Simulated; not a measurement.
# C_Si-V_C (Si site 2) axial in SiC (P6_3mc), charge 0, part 2 of 2

Aim: the structure, spin and electronic states of C_Si-V_C (Si site 2) axial in SiC (P6_3mc) with charge 0. The model is a cell of 96 host atoms with 1 site emptied and 1 C put on a site of the host.

Plane-wave PAW DFT, PBE; relaxation and single points of a defect supercell.

So far: The structure; Relaxation, PBE.

### Step 2. Relaxation, PBE (continued)

Level of this step: plane-wave PAW DFT, PBE; relaxation of all atoms of a defect supercell.

Step by step (22 of 24):

```tsv
step	energy less that of the first step (eV)	largest force component (eV/Å)
1	0.0000	2.9659
2	-2.9549	2.5042
3	-4.8422	0.8953
4	-4.9300	0.3836
5	-4.9759	0.1382
6	-4.9776	0.0323
8	-4.9777	0.0226
9	-4.9778	0.0164
10	-4.8071	1.0850
11	-4.9779	0.0100
12	-4.9779	0.0075
13	-4.9780	0.0146
14	-4.9785	0.0440
15	-4.7673	1.5330
16	-4.9788	0.0315
17	-4.9788	0.0707
19	-4.9800	0.0196
20	-4.9803	0.0315
21	-4.9776	0.1034
22	-4.9804	0.0217
23	-4.9805	0.0102
24	-4.9806	0.0071
```

Relaxation steps 10, 15, 21 were tried and not accepted.

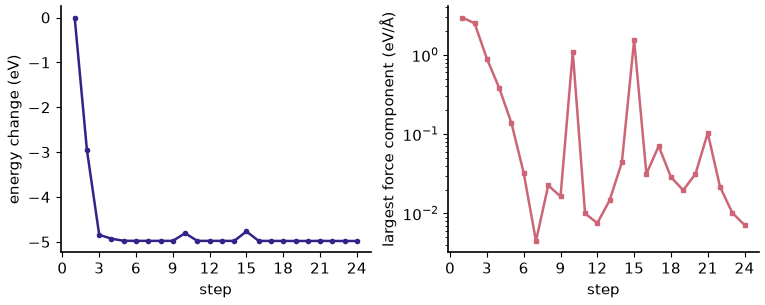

Energy and largest force along the relaxation.

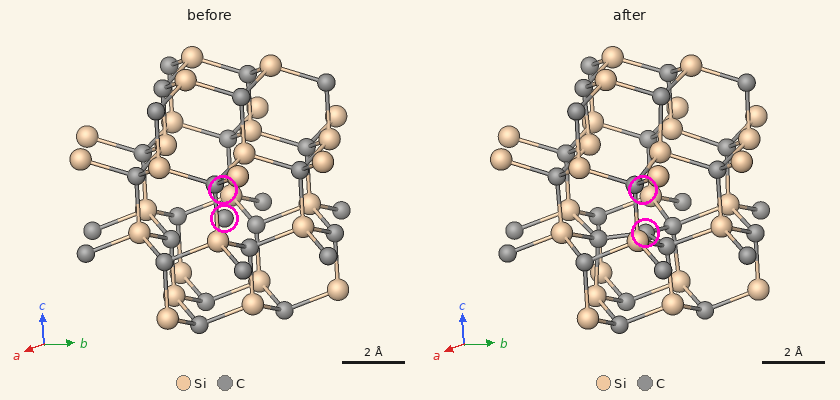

Before and after: the atoms that start within 5 Å of the centre. C80, which moves most, is ringed if it is among them. A ring with no atom in it marks the empty centre.

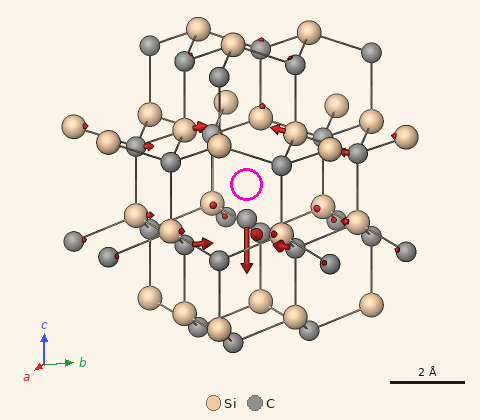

Displacements in the relaxation from the typed sites near the centre, exaggerated, the mean shift taken out; the longest in the cell stands for 0.49 Å. A ring marks the centre wherever it is empty.

The atoms that moved most (Å, from the sites as typed, ahead of the random displacement, the mean shift of all atoms taken out):

```tsv
atom	dx	dy	dz	length
C80	0.004	0.002	-0.487	0.487
C88	0.196	0.114	0.013	0.227
C90	0.007	-0.226	0.005	0.226
C65	-0.192	0.119	0.005	0.226
Si84	0.102	-0.128	0.040	0.168
Si59	-0.054	0.152	0.041	0.166
C70	-0.050	0.099	0.007	0.111
C95	0.061	-0.093	0.006	0.111
```

The largest force component ends at 0.0071 eV/Å, within the tolerance of 0.01 eV/Å. The energy fell by 4.98 eV, counted from the randomly displaced start.

Neighbours of the ideal centre at the end:

```tsv
atom	distance (Å)
C80	1.440
C65	2.217
C88	2.219
C90	2.224
Si59	2.319
Si84	2.322
Si82	2.446
C70	3.128
C95	3.139
Si55	3.149
Si81	3.160
Si9	3.175
Si57	3.176
Si79	3.181
Si31	3.181
```

Among the atoms that came to bonding distance: C65–C80 1.57 Å (from 1.90); C88–C80 1.57 Å (from 1.90); C90–C80 1.56 Å (from 1.90).

### Step 3. Single point on the relaxed structure

This run also reports how far each state near the gap is spread, and the spin density at the nuclei.

q0_M2.point/input.yaml

```yaml
crystal:
  checkpoint: "../q0_M2.relax_smeared.run"
  host: checkpoint
basis:
  ecutwfc: 420
  xc_grid: 2
hamiltonian:
  xc: pbe
kpoints:
  mp_grid: { grid: [1, 1, 1] }
magnetization:
  spin_polarized: true
  initial_magnetization: 2
  spin_locking: { lock_magnetization: hard }
scf:
  occupations: { method: fermi_dirac, width: 0.01 }
  max_iter: 60
output:
  forces: true
  eigenvalues: true
  charged_corrections:
    epsilon: [7.02, 7.02, 7.32]
    static_epsilon: [10.34, 10.34, 11.03]
    defect_position: [0.666667, 0.5, 0.843921]
  eigenstates: { localisation: true }
  populations: true
  efg: {}
  band_densities: [{ bands: [v1, v1] }, { bands: [c1, c1] }]
  write_density: true
  write_potential: true
  volumetric_format: npy
checkpoint:
  read: "../q0_M2.relax_smeared.run"
  write: "../q0_M2.point.run"
  compress: false
  write_wavefunctions: false
  write_every: 100000
```

Launch:

```console
$ dft run input.yaml --threads 4 --pin off --max-ram 9420MiB --backend cpu --events-out ev --progress --plain --runs-dir out
```

Numbers of over 12 decimals in the logs are rounded to 6 here.

Log:

```text
[...]
crystal.checkpoint: the structure is that of <dir>, a `relax` run, at its step 24: its result, under pbe at a charge of 0 e; 95 atoms read, 0 with a starting moment; crystal.structure_sha256 for this input is
[...]
Crystal: 95 atoms, lattice volume = 1007.783 Å³
Basis set: ecut = 420 eV, 19671 PW (Γ), exchange–correlation on 144×144×144 points (8 copies of the dense FFT grid, shifted against one another)
Bands: 286, of which v1, the nominal top of the filled ones, is band 190 counted from 1 (189 counted from 0)
Symmetry: 1 space group operations
[...]
k-points: 1
[...]
Stability of the state it starts from, as read at its close in the collinear treatment: not read negative (Ritz values of 1 − χ₀K, real part plus size of imaginary part, from 0.90 to 1.5, by its mixing steps under no symmetry); [...]
Starting moments: Σ|m| = 2 μB on 95 of 95 sites; this step starts from the density that it was given
[...]
SCF iter   1: F=—  HF=-41940.456183 eV  |F-HF|=—  |Δ(HF+E_count)|=         —  Δρ=3.86e-7 (↑3.77e-7 ↓3.86e-7)  dr2=4.48e-9  dr2_m=4.58e-10  M=2.000 μB ∫|m|=2.212 μB  β_m=0.30  ethr=3.71e-12  ⟨swp⟩=5.0  Hψ=1365  notcnv=0
[...]
SCF iter   2: F=-41940.456183 eV  HF=-41940.456183 eV  |F-HF|=7.49e-10  |Δ(HF+E_count)|=  4.80e-10  Δρ=2.76e-7 (↑2.69e-7 ↓2.76e-7)  dr2=1.72e-9  dr2_m=3.09e-10  M=2.000 μB ∫|m|=2.212 μB  ethr=1.18e-12  ⟨swp⟩=6.0  Hψ=2385  notcnv=0
SCF 1 converged in 2 iterations: F = -41940.456183 eV  dr2 = 1.72e-9
[...]
SCF converged after 2 iterations
[...]
Magnetization: 2.0000 μB (191.0000 up, 189.0000 down)
Absolute magnetization: 2.2173 μB (∫|ρ↑−ρ↓|, with the PAW one-centre terms)
[...]
Per-site moments (μB) at R_I (Å): [(0.000501701, 0.780884), (0.00081198, 0.779949), (0.0010338, 0.780349), [... 92 left out ...]
Free energy (F): -41940.456183 eV
[...]
Internal energy: -41940.456183 eV  (E = F + TS)
E sigma→0 (E₀):  -41940.456183 eV
Fermi energy:    10.860469 (↑ 11.105987, ↓ 10.005779) eV
[...]
--- Forces (eV/Å), atoms counted from 1 ---
  atom   1  Si    -0.00034333    -0.00003151    -0.00035591
  atom   2  Si    -0.00006317     0.00017271    -0.00037759
  [... 52 atoms left out ...]
  atom  55  Si     0.00016335    -0.00044935    -0.00061379
  [... 3 atoms left out ...]
  atom  59  Si    -0.00577345    -0.00352101     0.00019573
  [... 5 atoms left out ...]
  atom  65  C     -0.00144863     0.00040268    -0.00225131
  [... 4 atoms left out ...]
  atom  70  C      0.00234652    -0.00081850    -0.00068464
  [... 9 atoms left out ...]
  atom  80  C      0.00093138    -0.00288919     0.00098319
  [... 1 atom left out ...]
  atom  82  Si     0.00711634     0.00330931     0.00140876
  [... 1 atom left out ...]
  atom  84  Si    -0.00653053    -0.00210211     0.00089860
  [... 3 atoms left out ...]
  atom  88  C     -0.00053383    -0.00014114    -0.00195515
  [... 1 atom left out ...]
  atom  90  C     -0.00034083     0.00210518    -0.00201788
  [... 4 atoms left out ...]
  atom  95  C      0.00058684     0.00178610    -0.00032053
  max |Σ_I F_I| component: 5.81e-6 eV/Å
--- PAW observables at the nuclei: V_zz in 10²¹ V/m², potentials from the cell's mean, atoms counted from 1 ---
  [... 108 lines on atoms farther from the defect left out ...]
  atom  55  Si V_zz =    -0.913019   η = 0.7432   by run symmetry: allowed
            electrostatic potential = -1361.523534 V   contact ρ = 12807.274965 e/Å³   contact ρ_s (e/Å³): all electrons +0.099950, valence +0.100927
  [... 6 lines on atoms farther from the defect left out ...]
  atom  59  Si V_zz =    +3.615038   η = 0.4236   by run symmetry: allowed
[...]
atom  65  C  V_zz =    +1.555876   η = 0.4250   by run symmetry: allowed
[...]
atom  70  C  V_zz =    +0.983571   η = 0.3738   by run symmetry: allowed
[...]
atom  80  C  V_zz =    +0.123234   η = 0.2475   by run symmetry: allowed
[...]
atom  82  Si V_zz =    +2.092128   η = 0.1662   by run symmetry: allowed
[...]
atom  84  Si V_zz =    +3.627167   η = 0.4113   by run symmetry: allowed
[...]
atom  88  C  V_zz =    +1.557975   η = 0.4174   by run symmetry: allowed
[...]
atom  90  C  V_zz =    +1.554389   η = 0.4258   by run symmetry: allowed
[...]
atom  95  C  V_zz =    +0.985400   η = 0.3731   by run symmetry: allowed
[...]
--- Band table (eV) ---
[...]
--- Löwdin populations: 95 sites ---
  site symbol       q [e]    m [muB]
     0     Si      2.9418     0.0024
     1     Si      2.9409     0.0036
  [... 52 atoms left out ...]
    54     Si      2.9836     0.0184
  [... 3 atoms left out ...]
    58     Si      3.2179     0.0899
  [... 5 atoms left out ...]
    64      C      4.6724     0.0007
  [... 4 atoms left out ...]
    69      C      4.9375     0.0157
  [... 9 atoms left out ...]
    79      C      3.9974     0.4872
  [... 1 atom left out ...]
    81     Si      3.2704     0.3909
  [... 1 atom left out ...]
    83     Si      3.2181     0.0851
  [... 3 atoms left out ...]
    87      C      4.6708     0.0018
  [... 1 atom left out ...]
    89      C      4.6723     0.0007
  [... 4 atoms left out ...]
    94      C      4.9376     0.0166
  spilling = 0.009762 (of n_electrons = 380.000000)
--- Band densities, each state counted as filled ---
  window                                       electrons  max residual (eV)  cut levels
  bands: [v1, v1]                    1.000000 + 1.000000             5.8e-6           0
  bands: [c1, c1]                    1.000000 + 1.000000             7.3e-6           0
```

It took 37 s on 4 threads of Arm Neoverse N1, shared host; peak memory 1.7 GiB.

States next to the filling edge at the first k-point, on the run's own zero (eigenstates.tsv). The participation number counts the atoms that a state is spread over, of 95; bands count from 0.

```tsv
spin	band	energy (eV)	occupation	participation	largest share on	share
down	183	8.392	1.00	61.5	C45	0.03
down	184	8.550	1.00	49.4	C40	0.04
down	185	8.572	1.00	54.8	C40	0.04
down	186	8.970	1.00	62.1	C47	0.02
down	187	9.082	1.00	61.0	C67	0.03
down	188	9.093	1.00	62.4	C93	0.03
down	189	10.916	0.00	17.4	C80	0.21
down	190	11.260	0.00	23.9	Si82	0.15
down	191	11.456	0.00	73.0	Si59	0.04
down	192	11.579	0.00	62.7	Si55	0.03
down	193	11.602	0.00	84.1	Si8	0.02
up	185	8.557	1.00	51.5	C40	0.04
up	186	8.916	1.00	58.7	C80	0.04
up	187	9.069	1.00	60.4	C93	0.03
up	188	9.075	1.00	60.7	C67	0.03
up	189	10.402	1.00	11.0	C80	0.27
up	190	10.805	1.00	11.6	Si82	0.23
up	191	11.407	0.00	61.0	Si84	0.05
up	192	11.540	0.00	73.2	Si82	0.04
up	193	11.557	0.00	76.8	Si32	0.02
up	194	11.576	0.00	79.3	Si57	0.02
up	195	11.595	0.00	71.6	Si82	0.04
```

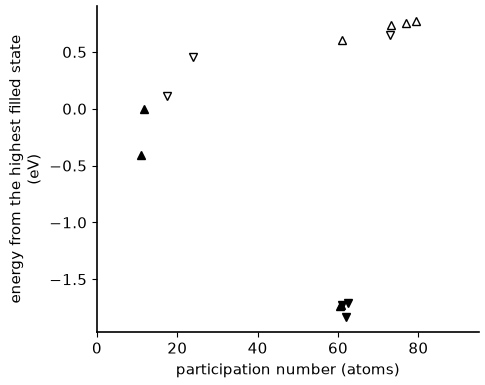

States next to the filling edge at the first k-point: energy against spread. Filled marks are occupied, open marks empty; triangles up and down are the spins.

Under PBE at the zone centre alone, the highest filled state is spin up, spread over 12 of 95 atoms, and the lowest empty one, 0.11 eV above it, is spin down, spread over 17 of 95 atoms.

Valence electrons by atom (Löwdin), nearest atoms first, with the excess over far atoms of the same element, which can also hold differences between inequivalent host sites (the log counts sites from 0):

```tsv
atom	distance from the centre (Å)	electrons	excess
C80	1.44	3.997	-0.978
C65	2.22	4.672	-0.303
C88	2.22	4.671	-0.304
C90	2.22	4.672	-0.303
Si59	2.32	3.218	0.267
Si84	2.32	3.218	0.268
Si82	2.45	3.270	0.320
C70	3.13	4.937	-0.038
```

The largest moments in the atoms' spheres: C80 0.20, Si82 0.08, C72 0.03, C46 0.03, C85 0.02, Si59 0.02 μB.

Isotropic hyperfine couplings from the contact spin densities (Fermi contact term with core polarisation, no dipolar part), the largest:

```tsv
atom	isotope	distance from the centre (Å)	contact spin density (e/Å³)	A (MHz)
Si82	29Si	2.45	2.60	-171.0
Si59	29Si	2.32	0.489	-32.2
C80	13C	1.44	0.343	28.6
Si84	29Si	2.32	0.424	-27.9
Si75	29Si	3.92	0.407	-26.8
Si50	29Si	3.91	0.406	-26.8
Si73	29Si	3.92	0.402	-26.5
C85	13C	3.96	0.277	23.1
C46	13C	3.23	0.220	18.3
C72	13C	3.23	0.218	18.1
```

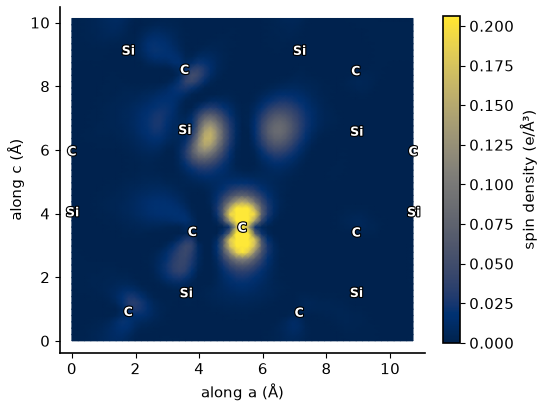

Spin density in the ac plane at fractional y = 0.500, through the centre, with atoms of Si and C within 0.45 Å of it.

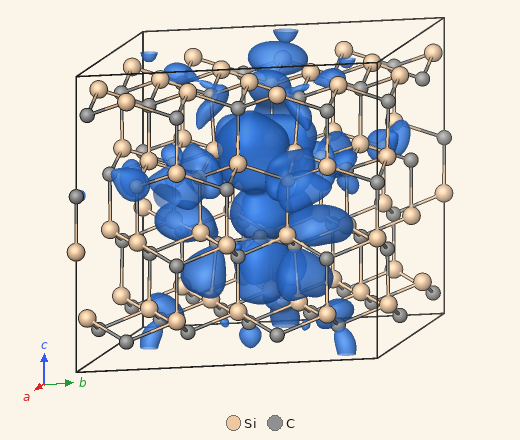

Surface of spin density = 0.0052 e/Å³, which holds about 70 % of the integral of its size.

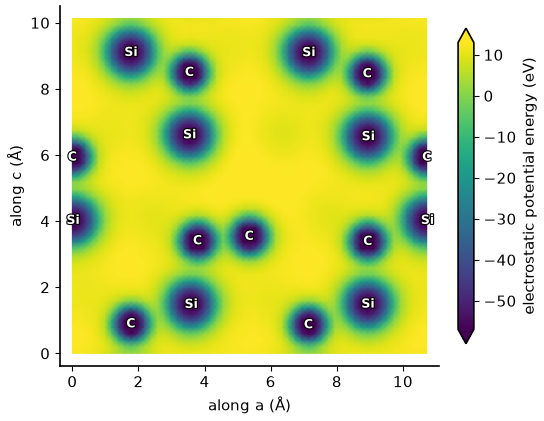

Electrostatic potential energy in the ac plane at fractional y = 0.500, through the centre, with atoms of Si and C within 0.45 Å of it. With pseudopotentials it is smooth inside the atoms' cores, unlike the true potential.

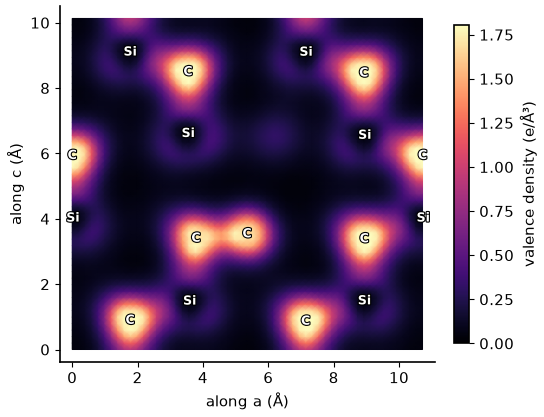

Valence density in the ac plane at fractional y = 0.500, through the centre, with atoms of Si and C within 0.45 Å of it. It is the smooth field of the valence electrons, not physical close to the nuclei.

From the caveats of place-levels on the PBE run of this state at the zone centre alone, each cut to its opening words:

- charge 0 (2 μB): its only k-point is the zone centre, where a defect's energies can be off by tenths of an eV or more
- charge 0 (2 μB): its displacements don't fall off away from the defect: farther atoms stand 0.014 Å off the host's places

### Step 4. What came out

```json
{
  "charge": "0",
  "total moment": "2.00 μB, locked in the input",
  "energy over the lowest state of this charge, uncorrected": "0.20 eV",
  "energy gained in the first finished relaxation of this state as set up": "4.98 eV, from the randomly displaced start",
  "largest displacement from the ideal sites": "0.49 Å",
  "atoms nearest to the centre": "C 1.44, C 2.22, C 2.22, C 2.22, Si 2.32, Si 2.32 Å",
  "highest filled state at the first k-point": "spin up, spread over 12 of 95 atoms",
  "lowest empty state at the first k-point": "0.11 eV above it, spin down, spread over 17 of 95 atoms",
  "largest contact hyperfine coupling": "-171 MHz (29Si, Si82)"
}
```

In words: At charge 0 the cell relaxes by 4.98 eV from its start (a figure that depends in part on that start) in its first finished relaxation; after the last one (PBE) atoms stand up to 0.49 Å from the ideal sites; at the first k-point the highest filled state is spread over 12 of 95 atoms and the lowest empty one lies 0.11 eV above it. place-levels (PBE) holds charge 0 at 0 μB (lowest) and 2 μB (0.07 eV over the lowest), and puts (+1/0) at 1.64 eV above the valence top, with a gap of 2.22 eV. Another run of this charge, with another spin or start, lies 0.20 eV lower under PBE at the zone centre alone, so this is not the ground state. The energy fell by 4.981 eV from the randomly displaced start; against the sites as typed, C80 ends farthest off, by 0.49 Å, once the mean shift is taken out. What this leaves open: sampling at the zone centre alone can move energies of charged and open-shell states by tenths of an eV or more in cells of this size; PBE makes the gap too small and tends to spread out bound carriers.

[Logs are printed without paths, hosts, clocks, repeated set-up lines and the standing remarks that a program may print on its own settings, such as how far it seeks lower states.]

[Hosts, paths, dates, database ids (printed as entryN), source tags and the programs' standing remarks are cut or masked in the printed files.]

[A defect's name tells the site on which it was built; relaxed atoms can leave that site.]

[For some hosts the program warned that the k-mesh of the response run may be too coarse for force constants and the static dielectric constant; such warnings are not shown here.]
